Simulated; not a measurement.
## Single-point calculation, with input and output: MoSi₂

The run: single-point calculation of MoSi₂ (3 atoms in the cell). Method and program: DFT, PBE, plane waves, PAW, no spin polarisation.

The structure derives from an entry of the Crystallography Open Database. Figures and captions count atoms from 1; the log counts them from 0 in places.

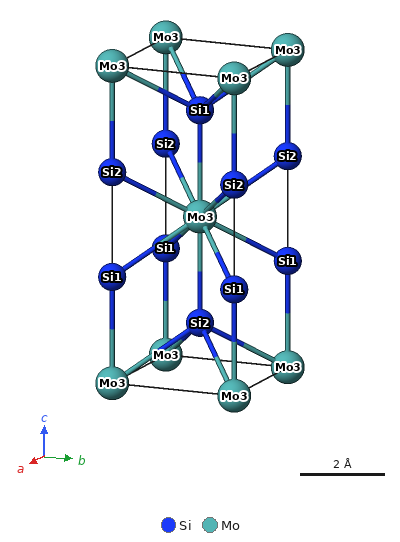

Figure 1. The input geometry (ball-and-stick view of the cell 2 times as large as that of the calculation, set on its symmetry axes, seen slightly off an axis; atoms are numbered from 1 in the order of the input).

## Input
```yaml
crystal:
  lattice:
    - [-1.6015580395, 1.6015580395, 3.9228543747]
    - [1.6015580395, -1.6015580395, 3.9228543747]
    - [1.6015580395, 1.6015580395, -3.9228543747]
  atoms:
    - { symbol: Si, position: [0.3349203053, 0.3349203053, 0.0] }
    - { symbol: Si, position: [0.6650796947, 0.6650796947, 0.0] }
    - { symbol: Mo, position: [0.0, 0.0, 0.0] }
basis:
  ecutwfc: 420
  ecutrho_ratio: 4
kpoints:
  mp_grid: { grid: [14, 14, 14], shift: [0.5, 0.5, 0.5] }
hamiltonian:
  xc: pbe
scf:
  occupations: { method: gaussian, width: 0.05 }
output:
  forces: true
  stress: true
  write_density: true
  write_potential: true
  elf: true
  volumetric_format: npy
```

Hardware: 4 threads of Arm Neoverse V1, 24 GiB of memory available, shared host.

Launch command:
```bash
dft run input.yaml --threads 4 --pin off --max-ram 9216MiB --backend cpu --events-out ev --progress --plain --runs-dir out
```

## The program's output
```
Engine: dft, aarch64-unknown-linux-gnu
Pseudopotentials: kind: paw
Pseudopotential: Si, paw, valence charge 4, recommended cutoff 420 eV (normal), Si.paw
Pseudopotential: Mo, paw, valence charge 14, recommended cutoff 420 eV (normal), Mo.paw
Functional definition: PBE
  parameter kappa = 0.804
  parameter beta = 0.06672455060314922
  exchange = pbe_x(kappa = kappa, mu = beta*pi^2/3)
  correlation = pbe_c(beta = beta)
Crystal: 3 atoms, lattice volume = 40.248 Å³
Basis set: ecut = 420 eV, 769 PW (Γ), exchange–correlation on 64×64×64 points (8 copies of the dense FFT grid, shifted against one another)
Bands: 15, of which v1, the nominal top of the filled ones, is band 11 counted from 1 (10 counted from 0)
Symmetry: 16 space group operations
Space group: I4/mmm (ITA 139), of the structure as read, at distance tolerance 3.4e-5 Å
k-points: 240 of 2744
Non-local potential: Si, projectors of the file, l = 0: 2, l = 1: 2, l = 2: 2
Non-local potential: Mo, projectors of the file, l = 0: 3, l = 1: 2, l = 2: 2, l = 3: 1
PAW form: soft (Blöchl's): semilocal exchange-correlation on the pseudo side does not see the compensation charge
PAW one-centre angular grid: Si, 110 points (default); XC on 64 Gauss nodes
PAW one-centre angular grid: Mo, 590 points (default); XC on 64 Gauss nodes
Initial density: superposition of atomic densities (neutral atoms: chi_scale 0, normalization atom), corrected by the library's trained network
Initial wavefunctions: pseudopotential atomic-orbital guess
Functional: x = pbe(κ = 0.804, μ = 0.2195149727645171), c = pbe(β = 0.06672455060314922)
SCF iter   1: F=—  HF=-6229.122828 eV  |F-HF|=—  |Δ(HF+E_count)|=         —  Δρ=4.57e-3  dr2=7.72e-3  ethr=1.77e-3  ⟨swp⟩=5.4  Hψ=20774  notcnv=0
preconditioner: auto → Kerker (q_TF=auto, 2.467 Å⁻¹)  [metal: Δε(μ)=0.007 eV  Ē_g=7.728 eV  σ=0.050 eV  W_gap=0.08  n_scr=10 (ndim 8)  ℏωp=21.9 eV  f_vac=0.000  D(μ)=0.31/eV (n_scr^D=0)]
SCF iter   2: F=—  HF=-6229.121845 eV  |F-HF|=—  |Δ(HF+E_count)|=   9.83e-4  Δρ=2.44e-3  dr2=2.17e-3  ethr=3.51e-5  ⟨swp⟩=1.1  Hψ=5580  notcnv=0
SCF iter   3: F=—  HF=-6229.121464 eV  |F-HF|=—  |Δ(HF+E_count)|=   3.82e-4  Δρ=4.84e-4  dr2=1.75e-4  ethr=9.85e-6  ⟨swp⟩=2.5  Hψ=6085  notcnv=0
SCF iter   4: F=—  HF=-6229.121428 eV  |F-HF|=—  |Δ(HF+E_count)|=   3.57e-5  Δρ=1.45e-4  dr2=6.56e-6  ethr=7.97e-7  ⟨swp⟩=2.2  Hψ=4692  notcnv=0
SCF iter   5: F=—  HF=-6229.121431 eV  |F-HF|=—  |Δ(HF+E_count)|=   2.63e-6  Δρ=2.42e-5  dr2=2.74e-7  ethr=2.98e-8  ⟨swp⟩=2.1  Hψ=5121  notcnv=0
SCF iter   6: F=-6229.121431 eV  HF=-6229.121431 eV  |F-HF|=2.74e-9  |Δ(HF+E_count)|=   2.08e-8  Δρ=4.50e-6  dr2=6.95e-9  ethr=4.55e-10  ⟨swp⟩=8.4  Hψ=22866  notcnv=0
SCF 1 converged in 6 iterations: F = -6229.121431 eV  dr2 = 6.95e-9
  greatest PAW one-centre occupation: 0.998 electrons in one spin orbital (limit 2), on the Mo atom at site 2 (counted from 0), in its partial waves of l = 0
```

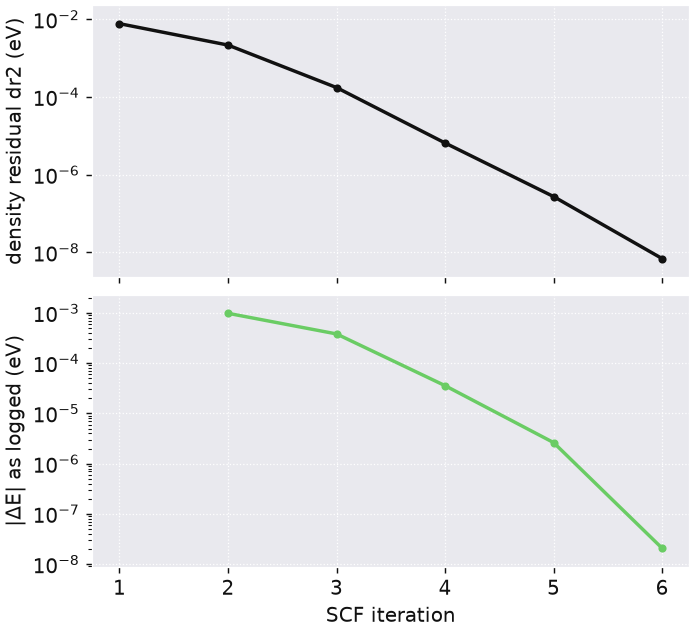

Figure 2. Convergence of the self-consistent field: density residual dr2 and size of the energy change against the SCF iteration. The residual falls at every step.

```
SCF converged after 6 iterations
Free energy (F): -6229.121431 eV
Harris-Foulkes:  -6229.121431 eV  (|F-HF|=2.74e-9)
Internal energy: -6229.121002 eV  (E = F + TS)
E sigma→0 (E₀):  -6229.121216 eV
Entropy (-TS):   -0.000428 eV (-0.143 meV/atom)
Fermi energy:    16.007761 eV
--- Per-component energies (eV) ---
  E_band       = -46.706672
  E_kinetic    = 531.336521
  E_local      = -1149.629005  (includes V_loc(G=0)·N_el)
  E_nonlocal   = 192.694599
  E_hartree    = 428.368835
  E_xc         = -298.506688
  E_vxc        = -328.868354  (∫ρ·V_xc dr)
  E_paw        = -4226.807346  (= ΣΔE_a)
  E_vpaw       = -148.975746  (= ΣTr[D̂ρ^β])
  E_aug_tail   = 0.000028  (compensation charges beyond the density's cutoff)
  E_ewald      = -1706.577946
  E_smearing   = -0.000428  (= −TS)
  E_closure    = 0.000000  (closes the sum)
  Σ components = -6229.121431   (vs F -6229.121431, Δ=0.00e0)
--- Forces (eV/Å), atoms counted from 1 ---
  atom   1  Si     0.00000000    -0.00000000    -0.00205858
  atom   2  Si     0.00000000    -0.00000000     0.00205858
  atom   3  Mo     0.00000000     0.00000000    -0.00000000
  max |Σ_I F_I| component: 4.16e-17 eV/Å
--- Stress (GPa, compression-positive) ---
        2.526703       0.000000       0.000000
        0.000000       2.526703       0.000000
       -0.000000       0.000000       2.538979
  P = ⅓ Tr σ = 2.5308 GPa (25.308 kbar)
--- Band table (eV; the first three rows and the last of 240) ---
  k-point 0: bands = ["-44.7505", "-18.9000", "-18.8366", "-18.8347", "2.7217", "9.6603", "12.0792", "12.8875", "13.0426", "13.9450", "15.7515", "18.5527", "19.2876", "19.3584", "19.6079"]
  k-point 1: bands = ["-44.7454", "-18.8931", "-18.8705", "-18.8646", "3.1832", "9.9985", "11.4733", "12.0936", "13.1172", "14.4153", "14.6334", "18.1721", "19.2966", "19.4545", "19.9393"]
  k-point 2: bands = ["-44.7382", "-18.9170", "-18.9075", "-18.8832", "3.9118", "10.2621", "11.1174", "11.1797", "13.3613", "13.4458", "14.5177", "18.4793", "19.3889", "19.4131", "20.0037"]
  k-point 239: bands = ["-44.7508", "-18.9245", "-18.8384", "-18.8244", "4.4922", "5.9605", "12.3466", "13.5957", "15.2451", "15.2654", "15.4131", "15.5428", "16.7035", "20.8400", "21.3061"]
```

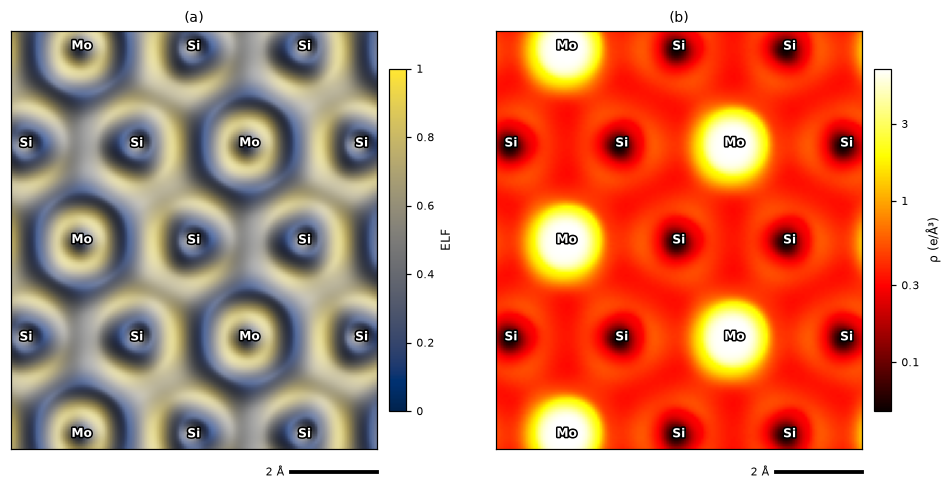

Figure 3. (a) electron localisation function; (b) valence electron density on the (11̄0) plane of the conventional cell. Si–Mo (2.61 Å): ρ is about 0.4 e/Å³ halfway; the ELF is about 0.40 at the midpoint. Away from the nuclei the density in this plane falls to 0.31 e/Å³ at its lowest. The strong features right at Mo lie inside the PAW spheres (semicore, d or f shells) and say nothing about bonding. The fields are those of the smooth PAW valence density.

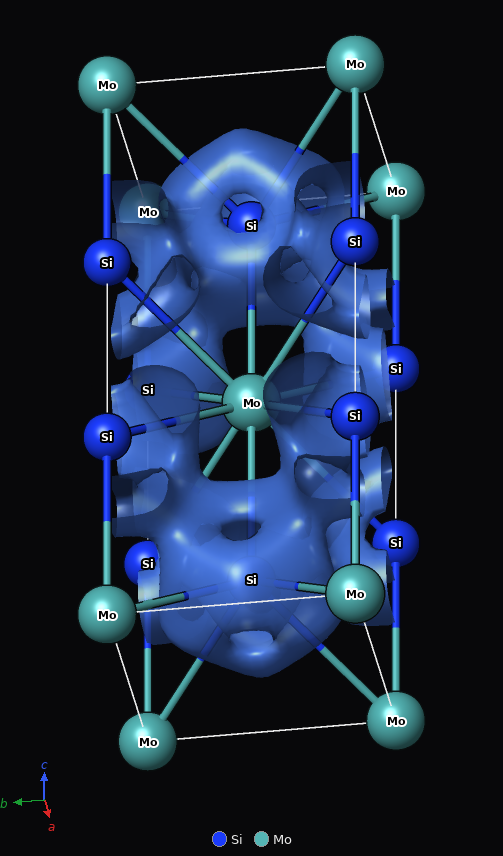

Figure 4. Isosurface of the ELF at 0.55 (blue), seen at an oblique angle. Core shells and regions of very low density are left out. Sticks mark near contacts. The outline is the cell set on symmetry axes. The ELF exceeds this value in sheets that run through the cell in two directions, counted in one cell of 6 atoms. Along the contacts the grid gives the following. Si–Mo (2.61 Å): the ELF is about 0.40 at the midpoint.

## Results in brief

| quantity | value |
| --- | --- |
| outcome | converged |
| space group (tolerance 0.01 Å) | I4/mmm (139) |
| electrons treated | 22 |
| free energy | −6229.1214 eV |
| Fermi energy | 16.008 eV |
| pressure | 2.53 GPa |
| largest force (length of the vector) | 0.002 eV/Å |
| wall time | 2.9 s (CPU time 11 s) |
| peak memory | 0.44 GiB |

## Remarks

Settings chosen away from the usual ones: kpoints.mp_grid.shift = [0.5, 0.5, 0.5].
